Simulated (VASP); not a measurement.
**Te2Mo with and without spin-orbit coupling**

What does spin-orbit coupling change in Te2Mo, and what does it cost? All runs use LDA. Left out of this account: 1 further run (self-consistent run: a reference on another mesh). The start is a cell from a database of measured crystal structures.

Main program and level: VASP 6.6.1; LDA; plane waves and PAW (Te, Mo_sv), in the first sound run; inputs show where later runs differ.

**1. The starting structure**

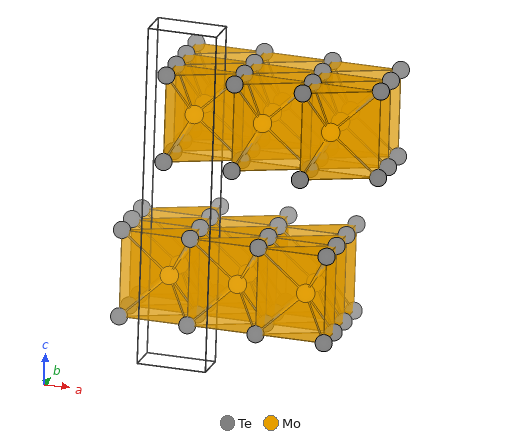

The cell as given, slightly off an axis (tellurium grey, molybdenum orange). 3×3×1 cells are drawn. Some periodic images of atoms are drawn too.

As a file:

```cif
data_structure
_symmetry_space_group_name_H-M 'P6_3/mmc'
_symmetry_Int_Tables_number 194
_cell_length_a 3.5182
_cell_length_b 3.5182
_cell_length_c 13.9736
_cell_angle_alpha 90.000
_cell_angle_beta 90.000
_cell_angle_gamma 120.000
_cell_volume 149.79
loop_
_atom_site_label
_atom_site_type_symbol
_atom_site_symmetry_multiplicity
_atom_site_Wyckoff_symbol
_atom_site_fract_x
_atom_site_fract_y
_atom_site_fract_z
_atom_site_occupancy
Te1 Te 4 f 0.33333 0.66667 0.62100 1
Mo1 Mo 2 c 0.33333 0.66667 0.25000 1
```

**2. Bands along the symmetry lines (LDA)**

The mesh alone shows little of the dispersion and can miss band extrema, so KPOINTS_OPT adds a path through the symmetry points after the self-consistent cycle. LDA, the lowest rung, knows the local density alone.

Contents of INCAR:

```
SYSTEM = Te2Mo
PREC = Accurate
ENCUT = 400
EDIFF = 1E-06
NELM = 100
ISMEAR = -1
SIGMA = 0.05
LREAL = .FALSE.
ALGO = Normal
GGA = CA
NBANDS = 42
LASPH = .TRUE.
LORBIT = 11
LWAVE = .FALSE.
LCHARG = .FALSE.
KPAR = 4
```

Contents of POSCAR:

```
Te2Mo
1.0
    3.5182000000      0.0000000000      0.0000000000
   -1.7591000000      3.0468505756      0.0000000000
    0.0000000000      0.0000000000     13.9736000000
Te Mo
4 2
Direct
    0.3333333333      0.6666666667      0.6210000000
    0.6666666667      0.3333333333      0.1210000000
    0.3333333333      0.6666666667      0.8790000000
    0.6666666667      0.3333333333      0.3790000000
    0.3333333333      0.6666666667      0.2500000000
    0.6666666667      0.3333333333      0.7500000000
```

Contents of KPOINTS:

```
Automatic mesh
0
Gamma
7 7 2
0 0 0
```

Contents of KPOINTS_OPT:

```
Line mode
16
Line-mode
Reciprocal
  0.00000000   0.00000000   0.00000000 GAMMA
  0.50000000   0.00000000   0.00000000 M

  0.50000000   0.00000000   0.00000000 M
  0.33333333   0.33333333   0.00000000 K

  0.33333333   0.33333333   0.00000000 K
  0.00000000   0.00000000   0.00000000 GAMMA

  0.00000000   0.00000000   0.00000000 GAMMA
  0.00000000   0.00000000   0.50000000 A

  0.00000000   0.00000000   0.50000000 A
  0.50000000   0.00000000   0.50000000 L

  0.50000000   0.00000000   0.50000000 L
  0.33333333   0.33333333   0.50000000 H

  0.33333333   0.33333333   0.50000000 H
  0.00000000   0.00000000   0.50000000 A

  0.50000000   0.00000000   0.50000000 L
  0.50000000   0.00000000   0.00000000 M

  0.33333333   0.33333333   0.00000000 K
  0.33333333   0.33333333   0.50000000 H
```

The projector-augmented-wave data sets are Te and Mo_sv (LDA family, release 64).

Launch:

```
> mpirun -np 4 vasp_std
```

Output:

```text
[banner, memory and clock lines left out]
running    4 mpi-ranks, on    1 nodes
 distrk:  each k-point on    1 cores,    4 groups
 distr:  one band on    1 cores,    1 groups

 POSCAR found type information on POSCAR TeMo
 POSCAR found :  2 types and       6 ions
 LDA part: xc-table for (Slater(with rela. corr.)+CA(PZ))
 , standard interpolation
 POSCAR, INCAR and KPOINTS ok, starting setup
 FFT: planning ... GRIDC
 FFT: planning ... GRID_SOFT
 FFT: planning ... GRID
 WAVECAR not read
 entering main loop
       N       E                     dE             d eps       ncg     rms          rms(c)
DAV:   1     0.340989881384E+03    0.34099E+03   -0.23306E+04  1544   0.905E+02
DAV:   2    -0.251157764137E+02   -0.36611E+03   -0.34943E+03  1592   0.263E+02
DAV:   3    -0.423276196801E+02   -0.17212E+02   -0.16917E+02  1572   0.512E+01
DAV:   4    -0.426274023044E+02   -0.29978E+00   -0.29946E+00  1584   0.693E+00
DAV:   5    -0.426357293849E+02   -0.83271E-02   -0.83266E-02  1594   0.113E+00    0.222E+01
DAV:   6    -0.417515567835E+02    0.88417E+00   -0.47930E+00  1436   0.119E+01    0.872E+00
DAV:   7    -0.416457269881E+02    0.10583E+00   -0.33249E+00  1384   0.956E+00    0.629E+00
DAV:   8    -0.412229819755E+02    0.42275E+00   -0.75098E-01  1418   0.496E+00    0.192E+00
DAV:   9    -0.412269187118E+02   -0.39367E-02   -0.11306E-01  1558   0.128E+00    0.936E-01
DAV:  10    -0.412208089316E+02    0.61098E-02   -0.20673E-02  1454   0.791E-01    0.245E-01
DAV:  11    -0.412209233302E+02   -0.11440E-03   -0.13608E-03  1664   0.150E-01    0.169E-01
DAV:  12    -0.412209621219E+02   -0.38792E-04   -0.14187E-04  1510   0.520E-02    0.185E-01
DAV:  13    -0.412208636730E+02    0.98449E-04   -0.36158E-04  1450   0.101E-01    0.428E-03
DAV:  14    -0.412208645542E+02   -0.88116E-06   -0.11244E-05  1540   0.150E-02    0.132E-02
DAV:  15    -0.412208645272E+02    0.27033E-07   -0.15907E-07   782   0.199E-03
   1 F= -.41220865E+02 E0= -.41220849E+02  d E =-.301278E-04
 Start KPOINTS_OPT (optional k-point list driver)
k-point batch [1-16\144]
       N       E                     dE             ncg
DAV:   1    -0.185918277502E+03   -0.11676E+05     1552
DAV:   2    -0.614136720788E+04   -0.59554E+04     1616
DAV:   3    -0.642130816447E+04   -0.27994E+03     1574
DAV:   4    -0.642640769738E+04   -0.50995E+01     1566
DAV:   5    -0.642655268974E+04   -0.14499E+00     1634
DAV:   6    -0.642655571009E+04   -0.30203E-02     1616
DAV:   7    -0.642655585335E+04   -0.14327E-03     1620
DAV:   8    -0.642655586076E+04   -0.74050E-05     1176
DAV:   9    -0.642655586122E+04   -0.46177E-06     1020
[...]
k-point batch [129-144\144]
       N       E                     dE             ncg
DAV:   1    -0.886887190679E+03   -0.28434E+05     1592
DAV:   2    -0.635777100378E+04   -0.54709E+04     1574
DAV:   3    -0.662290007003E+04   -0.26513E+03     1574
DAV:   4    -0.662749124062E+04   -0.45912E+01     1470
DAV:   5    -0.662760799997E+04   -0.11676E+00     1502
DAV:   6    -0.662761244801E+04   -0.44480E-02     1498
DAV:   7    -0.662761265603E+04   -0.20802E-03     1506
DAV:   8    -0.662761266616E+04   -0.10130E-04     1200
DAV:   9    -0.662761266668E+04   -0.51768E-06      872
```

Run time: 45 s. Hardware: 4 MPI ranks of Intel Xeon 6975P-C (Granite Rapids), shared host; peak memory 1.1 GiB.

The logs omit lines about the potential files and the build; timing stands in the text.

Parts of OUTCAR (step 2):

```text
ion  position               nearest neighbor table
   1  0.333  0.667  0.621-   6 2.72   6 2.72   6 2.72   3 3.61
   2  0.667  0.333  0.121-   5 2.72   5 2.72   5 2.72   4 3.61
   3  0.333  0.667  0.879-   6 2.72   6 2.72   6 2.72   1 3.61
   4  0.667  0.333  0.379-   5 2.72   5 2.72   5 2.72   2 3.61
   5  0.333  0.667  0.250-   2 2.72   4 2.72   2 2.72   4 2.72   2 2.72   4 2.72
   6  0.667  0.333  0.750-   1 2.72   3 2.72   1 2.72   3 2.72   1 2.72   3 2.72

  LATTYP: Found a hexagonal cell.
 ALAT       =     3.5182000000
 C/A-ratio  =     3.9718037633

 Subroutine GETGRP returns: Found 24 space group operations
 (whereof 12 operations were pure point group operations)

The static configuration has the point symmetry D_3d.
 The point group associated with its full space group is D_6h.

 Found     16 irreducible k-points:

   k-points           NKPTS =     16   k-points in BZ     NKDIM =     16   number of bands    NBANDS=     42

   dimension x,y,z NGX =    24 NGY =   24 NGZ =   96
   dimension x,y,z NGXF=    48 NGYF=   48 NGZF=  192

   ENCUT  =  400.0 eV  29.40 Ry    5.42 a.u.   5.74  5.74 22.79*2*pi/ulx,y,z

   NELECT =      52.0000    total number of electrons

 k-points in reciprocal lattice and weights: Automatic mesh
   0.00000000  0.00000000  0.00000000       0.010
   0.14285714 -0.00000000  0.00000000       0.061
   0.28571429  0.00000000  0.00000000       0.061
   0.42857143  0.00000000  0.00000000       0.061
   0.14285714  0.14285714  0.00000000       0.061
   0.28571429  0.14285714  0.00000000       0.122
   0.42857143  0.14285714  0.00000000       0.061
   0.28571429  0.28571429  0.00000000       0.061
   0.00000000  0.00000000  0.50000000       0.010
[...]
0.42857143  0.14285714  0.50000000       0.061
   0.28571429  0.28571429  0.50000000       0.061

 average (electrostatic) potential at core
       1 -86.9762       2 -86.9762       3 -86.9762       4 -86.9762       5 -73.5503
       6 -73.5503

 E-fermi :   8.3728

 k-point     1 :       0.0000    0.0000    0.0000
  band No.  band energies     occupation
    ...
     22       6.9473      2.00000
     23       6.9824      2.00000
     24       6.9824      2.00000
     25       7.7100      2.00000
     26       8.0173      1.99837
     27      10.8974      0.00000
     28      10.8974      0.00000
     29      11.0279      0.00000
     30      11.0279      0.00000
     31      11.1241      0.00000
    ...

 k-point     2 :       0.1429   -0.0000    0.0000
  band No.  band energies     occupation
    ...
     22       6.6455      2.00000
     23       6.8660      2.00000
     24       7.0054      2.00000
     25       7.6945      2.00000
     26       7.8687      1.99992
     27      10.0435      0.00000
     28      10.1919      0.00000
     29      10.2523      0.00000
     30      10.3058      0.00000
     31      10.5400      0.00000
    ...

 k-point     3 :       0.2857    0.0000    0.0000
  band No.  band energies     occupation
    ...
     22       6.8137      2.00000
     23       6.9197      2.00000
     24       6.9772      2.00000
     25       6.9873      2.00000
     26       7.0215      2.00000
     27       9.0840      0.00000
     28       9.6855      0.00000
     29       9.7293      0.00000
     30       9.9712      0.00000
     31       9.9887      0.00000
    ...

  Total       -2.7925840     -2.7925840     -2.6079847      0.0000000      0.0000000      0.0000000
  in kB      -29.8701117    -29.8701117    -27.8955958      0.0000000      0.0000000      0.0000000
  external PRESSURE =     -29.2119397 kB  Pullay stress =       0.0000000 kB

  energy-cutoff  :      400.00
  volume of cell :      149.79
      direct lattice vectors                 reciprocal lattice vectors
     3.518200000  0.000000000  0.000000000     0.284236257  0.164103880  0.000000000
    -1.759100000  3.046850576  0.000000000     0.000000000  0.328207759  0.000000000
     0.000000000  0.000000000 13.973600000     0.000000000  0.000000000  0.071563520

 POSITION                                       TOTAL-FORCE (eV/Angst)
 -----------------------------------------------------------------------------------
     -0.00000      2.03123      8.67761        -0.000000     -0.000000      0.238528
      1.75910      1.01562      1.69081         0.000000     -0.000000      0.238528
     -0.00000      2.03123     12.28279        -0.000000     -0.000000     -0.238528
      1.75910      1.01562      5.29599         0.000000     -0.000000     -0.238528
     -0.00000      2.03123      3.49340         0.000000     -0.000000     -0.000000
      1.75910      1.01562     10.48020        -0.000000      0.000000     -0.000000
 -----------------------------------------------------------------------------------
    total drift:                               -0.000000      0.000000     -0.000000

  FREE ENERGIE OF THE ION-ELECTRON SYSTEM (eV)
  ---------------------------------------------------
  free  energy   TOTEN  =       -41.2208645272 eV

  energy  without entropy=      -41.2208343994  energy(sigma->0) =      -41.22084946

 total charge
# of ion       s       p       d       tot
------------------------------------------
    1        1.391   1.983   0.067   3.441
    2        1.391   1.983   0.067   3.441
    3        1.391   1.983   0.067   3.441
    4        1.391   1.983   0.067   3.441
    5        2.259   6.147   4.003  12.409
    6        2.259   6.147   4.003  12.409
--------------------------------------------------
tot         10.082  20.226   8.275  38.583

[... 3 further parts left out ...]
```

Spin-orbit coupling is off here; with elements this heavy it splits and shifts levels by tenths of an eV or more. At this level the cell is under a tension of 2.9 GPa, so at these settings it is away from equilibrium.

This step gave:

* SCF cycles: 15
* electrons: 52
* bands: 42
* irreducible k-points: 16
* symmetry operations: 24
* free energy (TOTEN): -41.22 eV
* Fermi energy: 8.373 eV
* pressure: -2.921 GPa
* metallic: no
* least gap on mesh and path: 0.6721 eV
* least direct gap on mesh and path: 1.035 eV
* valence top at k: 0, 0, 0
* conduction bottom at k: 0.2, 0.2, 0
* least direct gap at k: 0.3333, 0.3333, 0

The electronic bands at the labelled points (eV, zero at the valence-band top; v1 is the highest filled band, c1 the lowest empty one):

| point | v4 | v3 | v2 | v1 | c1 | c2 | c3 | c4 |
| --- | --- | --- | --- | --- | --- | --- | --- | --- |
| Γ | -1.03 | -1.03 | -0.31 | 0.00 | 2.88 | 2.88 | 3.01 | 3.01 |
| M | -1.01 | -0.96 | -0.61 | -0.32 | 1.24 | 1.30 | 1.43 | 1.76 |
| K | -1.82 | -1.82 | -0.34 | -0.10 | 0.94 | 0.94 | 1.13 | 2.16 |
| Γ | -1.03 | -1.03 | -0.31 | 0.00 | 2.88 | 2.88 | 3.01 | 3.01 |
| A | -1.05 | -1.05 | -0.08 | -0.08 | 2.92 | 2.92 | 2.92 | 2.92 |
| L | -0.96 | -0.96 | -0.47 | -0.47 | 1.26 | 1.26 | 1.61 | 1.61 |
| H | -1.98 | -1.98 | -0.24 | -0.24 | 0.94 | 0.94 | 1.60 | 1.60 |
| A | -1.05 | -1.05 | -0.08 | -0.08 | 2.92 | 2.92 | 2.92 | 2.92 |
| jump to L | -0.96 | -0.96 | -0.47 | -0.47 | 1.26 | 1.26 | 1.61 | 1.61 |
| M | -1.01 | -0.96 | -0.61 | -0.32 | 1.24 | 1.30 | 1.43 | 1.76 |
| jump to K | -1.82 | -1.82 | -0.34 | -0.10 | 0.94 | 0.94 | 1.13 | 2.16 |
| H | -1.98 | -1.98 | -0.24 | -0.24 | 0.94 | 0.94 | 1.60 | 1.60 |

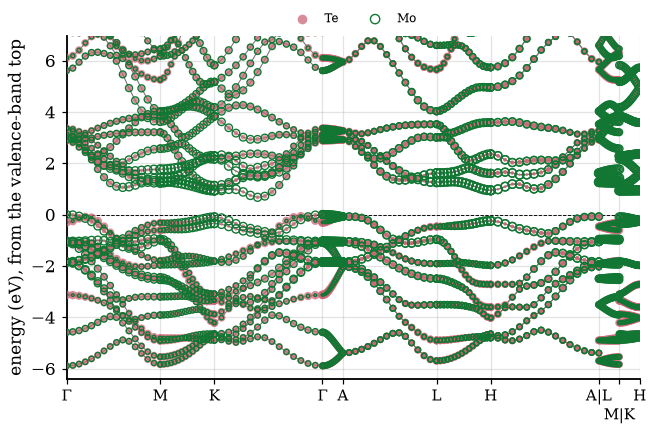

Electronic bands along the path; dots are coloured as in the legend, and their area grows with the weight.

Force by atom:

| atom | x (eV/Å) | y (eV/Å) | z (eV/Å) | size |
| --- | --- | --- | --- | --- |
| Te1 | 0.000 | 0.000 | 0.239 | 0.239 |
| Te2 | 0.000 | 0.000 | 0.239 | 0.239 |
| Te3 | 0.000 | 0.000 | -0.239 | 0.239 |
| Te4 | 0.000 | 0.000 | -0.239 | 0.239 |
| Mo5 | 0.000 | 0.000 | 0.000 | 0.000 |
| Mo6 | 0.000 | 0.000 | 0.000 | 0.000 |

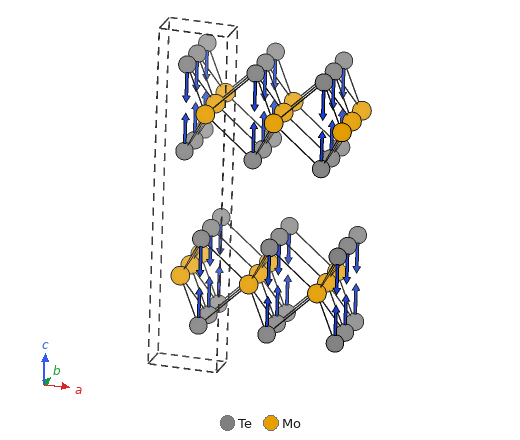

Force as arrows, the longest 0.239 eV/Å. 3×3×1 cells are drawn.

The gap is 0.67 eV, indirect, from Γ to a point between the labelled ones.

[end of part 1 of 4]

[Lines on the potential files, build, host, timing and source positions are cut from VASP's logs without a mark.]

[Logs are printed without paths, hosts, clocks, repeated set-up lines and the standing remarks that a program may print on its own settings, such as how far it seeks lower states.]

[Hosts, paths, dates, database ids (printed as entryN), source tags and the programs' standing remarks are cut or masked in the printed files.]

[A measured line is paired with the nearest computed mode of its activity, which favours agreement.]

[In band tables of VASP the shares of atoms and orbitals are scaled to a sum of 1 inside the atoms' spheres.]
